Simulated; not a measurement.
# The self-interstitial Cd_i (6-fold void) in CdS (P6_3mc) at charge +2

Wanted: the geometry of Cd_i (6-fold void) at charge +2 in CdS (P6_3mc), and the states that it brings. We take a cell of 72 host atoms with 1 Cd put in.

Program: an electronic-structure code. Level of theory: plane-wave PAW DFT, r2SCAN; relaxation and single points of a defect supercell at fixed charge in a uniform background. Results are calculated unless marked as measured.

## Step 1: The structure

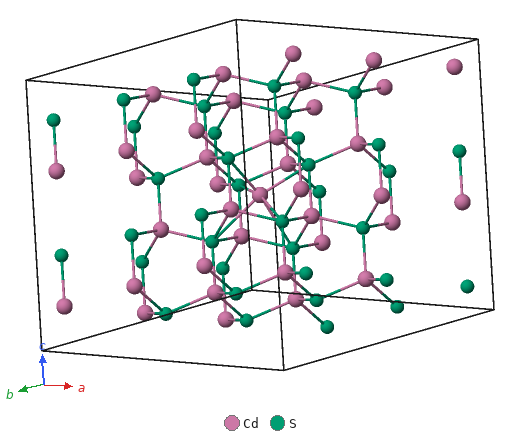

Start, viewed from a free direction; cadmium pink, sulfur teal. Bonds to atoms that aren't drawn are left out.

The cell holds 73 atoms: 37 Cd and 36 S. Cell: a = 12.492 Å, b = 12.492 Å, c = 13.535 Å, α = 90.0°, β = 90.0°, γ = 120.0°. It derives from CdS (space group P6_3mc). Nearest the centre at fractional (0.667, 0.667, 0.094): Cd73 at 0.00 Å, Cd66 at 2.72 Å, S68 at 2.72 Å, S60 at 2.72 Å, Cd58 at 2.72 Å, S36 at 2.72 Å, Cd34 at 2.72 Å, Cd65 at 3.20 Å. The cell carries charge +2.

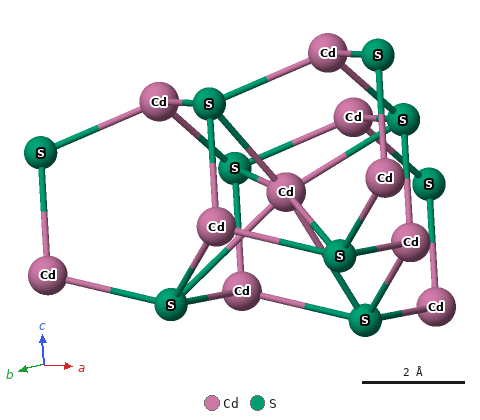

The atoms within 5 Å of the centre.

As a file:

```xyz
73
Lattice="12.4917 0.0000 0.0000 -6.2458 10.8181 0.0000 0.0000 0.0000 13.5350" Properties=species:S:1:pos:R:3 pbc="T T T"
Cd    2.0819    1.2020    3.3845
Cd    0.0000    2.4040    0.0007
S     2.0819    1.2020    5.9344
S     0.0000    2.4040    2.5506
Cd    2.0819    1.2020   10.1520
Cd    0.0000    2.4040    6.7682
S     2.0819    1.2020   12.7019
S     0.0000    2.4040    9.3181
Cd    0.0000    4.8080    3.3845
Cd   -2.0819    6.0101    0.0007
S     0.0000    4.8080    5.9344
S    -2.0819    6.0101    2.5506
Cd    0.0000    4.8080   10.1520
Cd   -2.0819    6.0101    6.7682
S     0.0000    4.8080   12.7019
S    -2.0819    6.0101    9.3181
Cd   -2.0819    8.4141    3.3845
Cd   -4.1639    9.6161    0.0007
S    -2.0819    8.4141    5.9344
S    -4.1639    9.6161    2.5506
Cd   -2.0819    8.4141   10.1520
Cd   -4.1639    9.6161    6.7682
S    -2.0819    8.4141   12.7019
S    -4.1639    9.6161    9.3181
Cd    6.2458    1.2020    3.3845
Cd    4.1639    2.4040    0.0007
S     6.2458    1.2020    5.9344
S     4.1639    2.4040    2.5506
Cd    6.2458    1.2020   10.1520
Cd    4.1639    2.4040    6.7682
S     6.2458    1.2020   12.7019
S     4.1639    2.4040    9.3181
Cd    4.1639    4.8080    3.3845
Cd    2.0819    6.0101    0.0007
S     4.1639    4.8080    5.9344
S     2.0819    6.0101    2.5506
Cd    4.1639    4.8080   10.1520
Cd    2.0819    6.0101    6.7682
S     4.1639    4.8080   12.7019
S     2.0819    6.0101    9.3181
Cd    2.0819    8.4141    3.3845
Cd    0.0000    9.6161    0.0007
S     2.0819    8.4141    5.9344
S     0.0000    9.6161    2.5506
Cd    2.0819    8.4141   10.1520
Cd    0.0000    9.6161    6.7682
S     2.0819    8.4141   12.7019
S     0.0000    9.6161    9.3181
Cd   10.4097    1.2020    3.3845
Cd    8.3278    2.4040    0.0007
S    10.4097    1.2020    5.9344
S     8.3278    2.4040    2.5506
Cd   10.4097    1.2020   10.1520
Cd    8.3278    2.4040    6.7682
S    10.4097    1.2020   12.7019
S     8.3278    2.4040    9.3181
Cd    8.3278    4.8080    3.3845
Cd    6.2458    6.0101    0.0007
S     8.3278    4.8080    5.9344
S     6.2458    6.0101    2.5506
Cd    8.3278    4.8080   10.1520
Cd    6.2458    6.0101    6.7682
S     8.3278    4.8080   12.7019
S     6.2458    6.0101    9.3181
Cd    6.2458    8.4141    3.3845
Cd    4.1639    9.6161    0.0007
S     6.2458    8.4141    5.9344
S     4.1639    9.6161    2.5506
Cd    6.2458    8.4141   10.1520
Cd    4.1639    9.6161    6.7682
S     6.2458    8.4141   12.7019
S     4.1639    9.6161    9.3181
Cd    4.1639    7.2121    1.2757
```

The host's dielectric constants go in as inputs: (6.29, 6.29, 6.38) for the electrons alone, (9.82, 9.82, 10.49) with the ions, computed on the host (DFPT, PBEsol, on the r2SCAN cell), and a cell off the functional's own equilibrium shifts the ionic part.

The cell's shortest repeat is 12.5 Å.

## Step 2: Geometry, r2SCAN

Random displacements of about 0.05 Å break the site symmetry at the start, so that the relaxation can reach a distorted minimum if there is one. Forces are taken at one point at (¼, ¼, ¼). The cell holds 2 electrons fewer than the neutral one, with a uniform background that keeps it neutral on the whole.

Contents of qp2.relax/input.yaml:

```yaml
crystal:
  lattice:
    - [4.16389211, -3.0e-08, 0.0]
    - [-2.08194603, 3.60603636, 0.0]
    - [0.0, 0.0, 6.76750658]
  atoms:
    - { symbol: Cd, position: [0.66666667, 0.33333333, 0.50010523] }
    - { symbol: Cd, position: [0.33333333, 0.66666667, 0.00010523] }
    - { symbol: S, position: [0.66666667, 0.33333333, 0.87689477] }
    - { symbol: S, position: [0.33333333, 0.66666667, 0.37689477] }
  supercell: [3, 3, 2]
  defects:
    - { interstitial: { symbol: Cd, position: [0.666667, 0.666667, 0.09425] } }
total_charge: 2
basis:
  ecutwfc: 500
  xc_grid: 2
hamiltonian:
  xc: r2scan
  pseudopotentials: { kind: paw, paw: { folder: soft_1 } }
kpoints:
  mp_grid: { grid: [1, 1, 1], shift: [0.25, 0.25, 0.25] }
scf:
  occupations: { method: fixed }
  max_iter: 80
output:
  forces: true
  charged_corrections: { epsilon: [6.29, 6.29, 6.38], static_epsilon: [9.82, 9.82, 10.49] }
relax:
  f_tol: 0.02
  max_steps: 80
  random_displacement: { amplitude: 0.05, seed: 5694 }
checkpoint:
  write: "../qp2.relax.run"
  compress: false
  write_wavefunctions: true
  write_every: 100000
```

Started as:

```sh
dft run input.yaml --threads 6 --pin off --max-ram 37683MiB --backend cuda --events-out ev --progress --plain --runs-dir out
```

Numbers of over 12 decimals in the logs are rounded to 6 here.

The program printed:

```text
[... repeated set-up lines and file paths are left out, and long positions are rounded to six places ...]
Engine: dft, x86_64-unknown-linux-gnu
Pseudopotentials: kind: paw
Pseudopotential: Cd, paw, valence charge 20, recommended cutoff 500 eV (meta_gga), soft_1/Cd.paw
Pseudopotential: S, paw, valence charge 6, recommended cutoff 500 eV (meta_gga), soft_1/S.paw
Functional definition: r2SCAN
  parameter k0 = 0.174
  parameter k1 = 0.065
  parameter a1 = 4.9479
  exchange = r2scan_x(k0 = k0, k1 = k1, a1 = a1)
  correlation = r2scan_c
device memory: the entry about to start is reckoned to put 8.6 GiB on a device that reports 69.3 GiB free
GPU FFT provider: cuFFT
GPU libraries: cuBLAS 13.8.2, cuFFT 12.4.0, cuSOLVER 12.3.4
Crystal: 73 atoms, lattice volume = 1829.072 Å³
Basis set: ecut = 500 eV, 46549 PW (Γ), exchange–correlation on 192×192×200 points (8 copies of the dense FFT grid, shifted against one another)
Bands: 573, of which v1, the nominal top of the filled ones, is band 477 counted from 1 (476 counted from 0)
Symmetry: 1 space group operations
k-points: 1
Non-local potential: Cd, projectors of the file, l = 0: 3, l = 1: 2, l = 2: 2, l = 3: 1
Non-local potential: S, projectors of the file, l = 0: 2, l = 1: 2, l = 2: 1
PAW form: soft (Blöchl's): semilocal exchange-correlation on the pseudo side does not see the compensation charge
PAW frozen core: Cd, regenerated for the run's functional (the file was generated under x = pbe(κ = 0.804, μ = 0.219515), c = pbe(β = 0.066725))
PAW frozen core: S, regenerated for the run's functional (the file was generated under x = pbe(κ = 0.804, μ = 0.219515), c = pbe(β = 0.066725))
PAW one-centre angular grid: Cd, 590 points (default); XC on 160 Gauss nodes
PAW one-centre angular grid: S, 302 points (default); XC on 160 Gauss nodes
Initial density: superposition of atomic densities (chi_scale 0.1, normalization cell, long waves kept (reshape's long-wave potential 0.17 eV rms))
Initial wavefunctions: pseudopotential atomic-orbital guess
GPU buffer pool allocated for 921600 grid points (all kernels)
GPU transforms: local potential and band sums: pruned to the plane-wave sphere, on 96×96×100
Functional: x = r2scan, c = r2scan; τ floored in thin density (d = 2e-4 eV/Å³)
iter 1 solved again at ethr=2.02e-3 eV; its pass at ethr=3.10e-3 eV (dr2=1.93e1 eV) is discarded
SCF iter   1: F=—  HF=-338607.474774 eV  |F-HF|=—  |Δ(HF+E_count)|=         —  Δρ=3.64e-2  dr2=1.92e1  dr2_τ=4.52e-1  ethr=2.02e-3  ⟨swp⟩=1.0  Hψ=2277  notcnv=0  defer=91
preconditioner: auto → Resta (q_TF=auto, 2.448 Å⁻¹)  ε∞=4.2  [insulator: Δε(μ)=1.563 eV  Ē_g=12.412 eV  n_scr=454 (ndim 8)  ℏωp=22.3 eV  f_vac=0.080  ε∞_Penn≈4.2]
SCF iter   2: F=—  HF=-338604.965902 eV  |F-HF|=—  |Δ(HF+E_count)|=    2.51e0  Δρ=1.60e-2  dr2=3.84e0  dr2_τ=4.24e-1  ethr=2.02e-3  ⟨swp⟩=2.0  Hψ=777  notcnv=0  defer=94
SCF iter   3: F=—  HF=-338605.753270 eV  |F-HF|=—  |Δ(HF+E_count)|=   7.87e-1  Δρ=5.95e-3  dr2=6.11e-1  dr2_τ=1.05e-2  ethr=4.02e-4  ⟨swp⟩=4.0  Hψ=968  notcnv=0  defer=94
SCF iter   4: F=—  HF=-338605.867273 eV  |F-HF|=—  |Δ(HF+E_count)|=   1.14e-1  Δρ=1.06e-3  dr2=1.94e-2  dr2_τ=6.98e-4  ethr=6.41e-5  ⟨swp⟩=4.0  Hψ=962  notcnv=0  defer=94
SCF iter   5: F=—  HF=-338605.885986 eV  |F-HF|=—  |Δ(HF+E_count)|=   1.87e-2  Δρ=2.48e-4  dr2=1.61e-3  dr2_τ=7.42e-5  ethr=2.03e-6  ⟨swp⟩=2.0  Hψ=812  notcnv=0  defer=94
SCF iter   6: F=—  HF=-338605.893780 eV  |F-HF|=—  |Δ(HF+E_count)|=   7.79e-3  Δρ=9.45e-5  dr2=1.79e-4  dr2_τ=1.19e-5  ethr=1.68e-7  ⟨swp⟩=2.0  Hψ=1010  notcnv=0  defer=94
SCF iter   7: F=—  HF=-338605.893815 eV  |F-HF|=—  |Δ(HF+E_count)|=   3.54e-5  Δρ=3.58e-5  dr2=1.87e-5  dr2_τ=9.46e-7  ethr=1.88e-8  ⟨swp⟩=2.0  Hψ=959  notcnv=0  defer=94
SCF iter   8: F=-338605.893818 eV  HF=-338605.893818 eV  |F-HF|=3.30e-7  |Δ(HF+E_count)|=   2.60e-6  Δρ=1.01e-5  dr2=1.86e-6  dr2_τ=9.91e-8  ethr=1.05e-9  ⟨swp⟩=4.0  Hψ=1807  notcnv=0
SCF 1 converged in 8 iterations: F = -338605.893818 eV  dr2 = 1.86e-6
  greatest PAW one-centre occupation: 1.002 electrons in one spin orbital (limit 2), on the Cd atom at site 57 (counted from 0), in its partial waves of l = 0
relax step   1: F+E_penalty+E_count = -338605.89381790 eV  Δ(F+E_penalty+E_count) = +0.000e0 eV  max|allowed force component| = 1.783e0 eV/Å  Δτ_max = 0.0000 Å  (8 SCF iters, dr2 threshold 1.00e-5 eV, accepted)
[... the SCF cycles and remarks between the steps are left out from here to the last step ...]
relax step   2: F+E_penalty+E_count = -338607.51960570 eV  Δ(F+E_penalty+E_count) = -1.626e0 eV  max|allowed force component| = 4.053e-1 eV/Å  Δτ_max = 0.1965 Å  (6 SCF iters, dr2 threshold 1.00e-4 eV, accepted)
relax step   3: F+E_penalty+E_count = -338607.77775227 eV  Δ(F+E_penalty+E_count) = -2.581e-1 eV  max|allowed force component| = 1.639e-1 eV/Å  Δτ_max = 0.1271 Å  (7 SCF iters, dr2 threshold 1.03e-5 eV, accepted)
relax step   4: F+E_penalty+E_count = -338607.79732628 eV  Δ(F+E_penalty+E_count) = -1.957e-2 eV  max|allowed force component| = 6.086e-2 eV/Å  Δτ_max = 0.0443 Å  (7 SCF iters, dr2 threshold 1.68e-6 eV, accepted)
relax step   5: F+E_penalty+E_count = -338607.78967050 eV  Δ(F+E_penalty+E_count) = +7.656e-3 eV  max|allowed force component| = 1.456e-1 eV/Å  Δτ_max = 0.1459 Å  (7 SCF iters, dr2 threshold 5.11e-7 eV, rejected (line search))
relax step   6: F+E_penalty+E_count = -338607.80119081 eV  Δ(F+E_penalty+E_count) = -3.865e-3 eV  max|allowed force component| = 3.586e-2 eV/Å  Δτ_max = 0.0729 Å  (8 SCF iters, accepted)
SCF iter   1: F=—  HF=-338607.427803 eV  |F-HF|=—  |Δ(HF+E_count)|=         —  Δρ=1.29e-3  dr2=2.11e-2  dr2_τ=6.53e-1  ethr=1.99e-5  ⟨swp⟩=6.0  Hψ=1449  notcnv=0  defer=94
SCF iter   2: F=—  HF=-338607.773899 eV  |F-HF|=—  |Δ(HF+E_count)|=   3.46e-1  Δρ=5.36e-4  dr2=2.02e-3  dr2_τ=4.90e-4  ethr=2.21e-6  ⟨swp⟩=3.0  Hψ=1410  notcnv=0  defer=94
SCF iter   3: F=—  HF=-338607.785649 eV  |F-HF|=—  |Δ(HF+E_count)|=   1.18e-2  Δρ=2.97e-4  dr2=7.13e-4  dr2_τ=1.14e-4  ethr=2.11e-7  ⟨swp⟩=2.0  Hψ=854  notcnv=0  defer=94
SCF iter   4: F=—  HF=-338607.776888 eV  |F-HF|=—  |Δ(HF+E_count)|=   8.76e-3  Δρ=5.77e-5  dr2=7.62e-5  dr2_τ=1.68e-6  ethr=7.47e-8  ⟨swp⟩=2.0  Hψ=958  notcnv=0  defer=92
SCF iter   5: F=—  HF=-338607.803164 eV  |F-HF|=—  |Δ(HF+E_count)|=   2.63e-2  Δρ=2.38e-5  dr2=1.00e-5  dr2_τ=1.65e-7  ethr=7.98e-9  ⟨swp⟩=2.0  Hψ=959  notcnv=0  defer=91
SCF iter   6: F=—  HF=-338607.803164 eV  |F-HF|=—  |Δ(HF+E_count)|=   2.52e-7  Δρ=1.00e-5  dr2=1.82e-6  dr2_τ=4.29e-8  ethr=1.05e-9  ⟨swp⟩=2.0  Hψ=934  notcnv=0  defer=91
SCF iter   7: F=-338607.803164 eV  HF=-338607.803164 eV  |F-HF|=2.46e-8  |Δ(HF+E_count)|=   3.20e-7  Δρ=1.89e-6  dr2=9.86e-8  dr2_τ=2.94e-9  ethr=1.05e-11  ⟨swp⟩=3.0  Hψ=2264  notcnv=0
SCF 7 converged in 7 iterations: F = -338607.803164 eV  dr2 = 9.86e-8
relax step   7: F+E_penalty+E_count = -338607.80316367 eV  Δ(F+E_penalty+E_count) = -1.973e-3 eV  max|allowed force component| = 1.127e-2 eV/Å  Δτ_max = 0.0354 Å  (7 SCF iters, accepted)
NSCF: frozen V_eff on 1 k-points
the band table was solved once a step of the walk had ended and its energy, with any forces and stress, was formed, with the checks that follow a solve (2781 applications of the Hamiltonian). They found nothing against the state; [...]
iter 1 solved again at ethr=1.03e-11 eV; its pass at ethr=3.10e-3 eV (dr2=9.84e-8 eV) is discarded
SCF iter   1: F=—  HF=-338607.803164 eV  |F-HF|=—  |Δ(HF+E_count)|=         —  Δρ=1.89e-6  dr2=9.85e-8  dr2_τ=2.93e-9  ethr=1.03e-11  ⟨swp⟩=2.0  Hψ=2065  notcnv=0
SCF iter   2: F=-338607.803164 eV  HF=-338607.803164 eV  |F-HF|=1.28e-9  |Δ(HF+E_count)|=   8.56e-9  Δρ=1.11e-6  dr2=3.64e-8  dr2_τ=1.17e-9  ethr=1.03e-11  ⟨swp⟩=3.0  Hψ=1493  notcnv=0
SCF 8 converged in 2 iterations: F = -338607.803164 eV  dr2 = 3.64e-8
NSCF: frozen V_eff on 1 k-points
the band table was solved once a step of the walk had ended and its energy, with any forces and stress, was formed, with the checks that follow a solve (2052 applications of the Hamiltonian). They found nothing against the state; [...]
SCF converged after 2 iterations
Free energy (F): -338607.803164 eV
Harris-Foulkes:  -338607.803164 eV  (|F-HF|=1.28e-9)
Internal energy: -338607.803164 eV  (E = F + TS)
E sigma→0 (E₀):  -338607.803164 eV
Fermi energy:    6.339816 eV
--- Per-component energies (eV) ---
  E_band       = -19841.664782
  E_kinetic    = 20062.837624
  E_local      = -150546.834755  (includes V_loc(G=0)·N_el)
  E_nonlocal   = 5730.476654
  E_hartree    = 68601.885009
  E_xc         = -8497.192071
  E_vxc        = -11186.751237  (∫ρ·V_xc dr)
  E_paw        = -174722.944127  (= ΣΔE_a)
  E_vpaw       = -21804.443321  (= ΣTr[D̂ρ^β])
  E_aug_tail   = 0.000406  (compensation charges beyond the density's cutoff)
  E_vtau       = 699.281320  (kinetic-family band-sum trace: ∫τ·v_τ [+ j·A + Jᵃ·Aᵃ] dr)
  E_ewald      = -99211.184006
  E_core_change = -24.847897  (= ΣΔE_core)
  E_smearing   = -0.000000  (= −TS)
  E_closure    = 0.000000  (closes the sum)
  E_deformation_potential = 25.398491  (in the stress; not in F)
  Σ components = -338607.803164   (vs F -338607.803164, Δ=0.00e0)
--- Forces (eV/Å), atoms counted from 1 ---
  atom   1  Cd     0.00696554    -0.00489829    -0.00111321
  atom   2  Cd    -0.00167578     0.00246269    -0.00113521
  [... 31 atoms left out ...]
  atom  34  Cd    -0.00313919     0.00305403    -0.00007722
  [... 1 atom left out ...]
  atom  36  S     -0.00475221    -0.00271282    -0.00730811
  [... 4 atoms left out ...]
  atom  41  Cd     0.00200914    -0.00287119     0.00086182
  [... 16 atoms left out ...]
  atom  58  Cd     0.00448556    -0.00583242     0.00126097
  [... 1 atom left out ...]
  atom  60  S     -0.00162677     0.00371606    -0.00285335
  [... 4 atoms left out ...]
  atom  65  Cd     0.00177943    -0.00049398    -0.00597333
  atom  66  Cd    -0.00560686     0.00440907     0.00151455
  [... 1 atom left out ...]
  atom  68  S      0.00125031    -0.00193058    -0.00484254
  [... 2 atoms left out ...]
  atom  71  S      0.00703006     0.00494514     0.00068835
  [... 1 atom left out ...]
  atom  73  Cd     0.00602353     0.00376727    -0.00456630
  max |Σ_I F_I| component: 5.76e-3 eV/Å
--- Charged-cell corrections in eV (Makov–Payne, q = +2.000 e, ε = [9.820, 9.820, 10.490]) ---
  F (periodic)     = -338607.803164  (uncorrected; the corrections below are reported, never added to it)
  E_corr1          = +0.667777  (monopole, q²α_M/2ε̄L, of the cell on which ε is isotropic)
  F Makov-Payne    = -338607.135387  (F + E_corr1; no measured alignment; for a localised charge, not one spread in a band: unchecked)
  no potential alignment in this run, which stands beside a crystal: run the host's input off dft write-host-input, and read the two finished runs by dft place-levels (neither reads a slab, a wire or a sheet, whose cell leaves a vacuum)
--- Band table (eV) ---
  k-point 0: bands = ["-98.6196", "-97.9093", "-97.8974", "-97.8966", [... 565 left out ...] "13.9998", "14.0334", "14.0499", "14.0940"]
--- Relaxed structure (7 steps of the walk, 6 accepted, 0 SCFs on fresh bases) ---
  F+E_penalty+E_count = -338607.80316367 eV   max|allowed force component| = 1.127e-2 eV/Å
  atoms:
    - { symbol: Cd, position: [0.223367, 0.109275, 0.253248] }
    - { symbol: Cd, position: [0.112795, 0.219788, 0.001328] }
    [... 31 atoms left out ...]
    - { symbol: Cd, position: [0.420630, 0.545784, -0.011758] }
    [... 1 atom left out ...]
    - { symbol: S, position: [0.452424, 0.559435, 0.184936] }
    [... 4 atoms left out ...]
    - { symbol: Cd, position: [0.550005, 0.783101, 0.259756] }
    [... 16 atoms left out ...]
    - { symbol: Cd, position: [0.788731, 0.543870, -0.011831] }
    [... 1 atom left out ...]
    - { symbol: S, position: [0.774065, 0.558504, 0.185281] }
    [... 4 atoms left out ...]
    - { symbol: Cd, position: [0.899414, 0.782013, 0.259915] }
    - { symbol: Cd, position: [0.786872, 0.911988, -0.011923] }
    [... 1 atom left out ...]
    - { symbol: S, position: [0.773493, 0.880659, 0.184782] }
    [... 2 atoms left out ...]
    - { symbol: S, position: [0.880914, 0.774455, 0.944361] }
    [... 1 atom left out ...]
    - { symbol: Cd, position: [0.666712, 0.665931, 0.090005] }
```

The job ended after 20 s (1 × NVIDIA H100 80GB HBM3 with 6 threads of AMD EPYC 7R13 (Zen 3), shared host; peak memory 3 GiB; 29 s of CPU time).

The steps of the relaxation:

| step | energy less that of the first step (eV) | largest force component (eV/Å) |
| --- | --- | --- |
| 1 | 0.0000 | 1.7826 |
| 2 | -1.6258 | 0.4053 |
| 3 | -1.8839 | 0.1639 |
| 4 | -1.9035 | 0.0609 |
| 5 | -1.8959 | 0.1456 |
| 6 | -1.9074 | 0.0359 |
| 7 | -1.9093 | 0.0113 |

Relaxation step 5 was tried and not accepted.

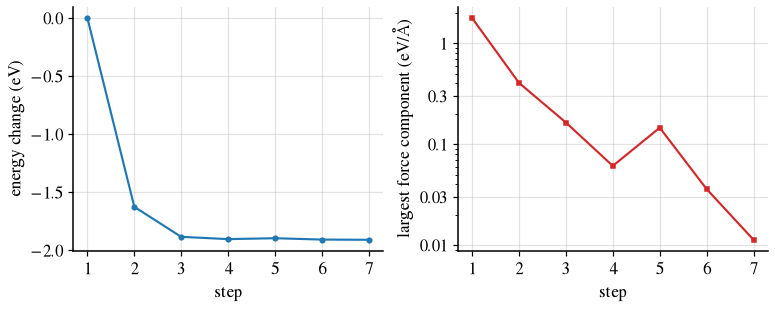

Energy and largest force along the relaxation.

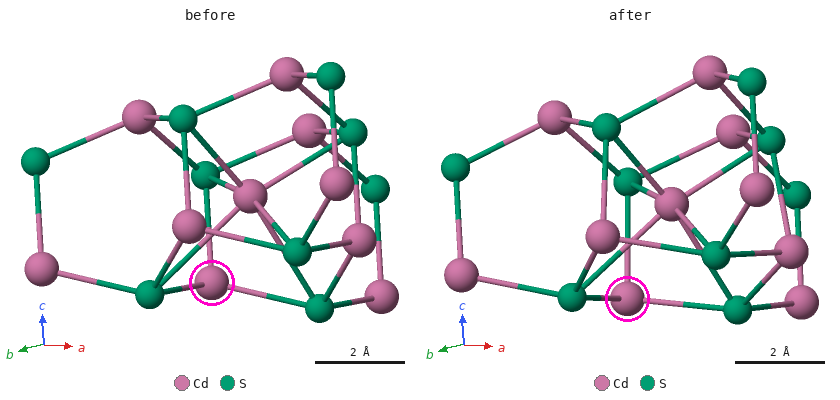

Before and after: the atoms that start within 5 Å of the centre. Cd66, which moves most, is ringed if it is among them.

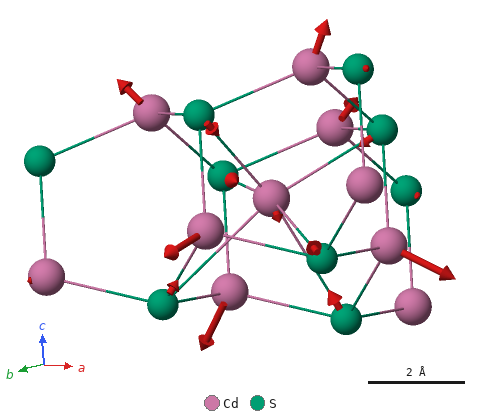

Displacements in the relaxation from the typed sites near the centre, exaggerated, the mean shift taken out; the longest in the cell stands for 0.30 Å.

The atoms that moved most (Å, from the sites as typed, ahead of the random displacement, the mean shift of all atoms taken out):

| atom | dx | dy | dz | length |
| --- | --- | --- | --- | --- |
| Cd66 | -0.024 | 0.251 | -0.161 | 0.299 |
| Cd34 | -0.229 | -0.105 | -0.159 | 0.298 |
| Cd58 | 0.217 | -0.126 | -0.160 | 0.297 |
| Cd33 | 0.017 | -0.122 | 0.135 | 0.183 |
| Cd65 | 0.112 | 0.046 | 0.135 | 0.181 |
| Cd41 | -0.096 | 0.058 | 0.133 | 0.174 |
| S55 | 0.001 | 0.151 | -0.080 | 0.171 |
| S15 | -0.130 | -0.077 | -0.080 | 0.170 |

The largest force component ends at 0.0113 eV/Å, within the tolerance of 0.02 eV/Å. The energy fell by 1.91 eV, counted from the randomly displaced start.

Neighbours of Cd73 at the end:

| atom | distance (Å) |
| --- | --- |
| S36 | 2.650 |
| S68 | 2.654 |
| S60 | 2.657 |
| Cd58 | 2.979 |
| Cd34 | 2.998 |
| Cd66 | 2.998 |
| S71 | 3.042 |
| S39 | 3.043 |
| S47 | 3.093 |

(Continued in part 2 of 2.)

[Logs are printed without paths, hosts, clocks, repeated set-up lines and the standing remarks that a program may print on its own settings, such as how far it seeks lower states.]

[Hosts, paths, dates, database ids (printed as entryN), source tags and the programs' standing remarks are cut or masked in the printed files.]

[A defect's name tells the site on which it was built; relaxed atoms can leave that site.]

[For some hosts the program warned that the k-mesh of the response run may be too coarse for force constants and the static dielectric constant; such warnings are not shown here.]
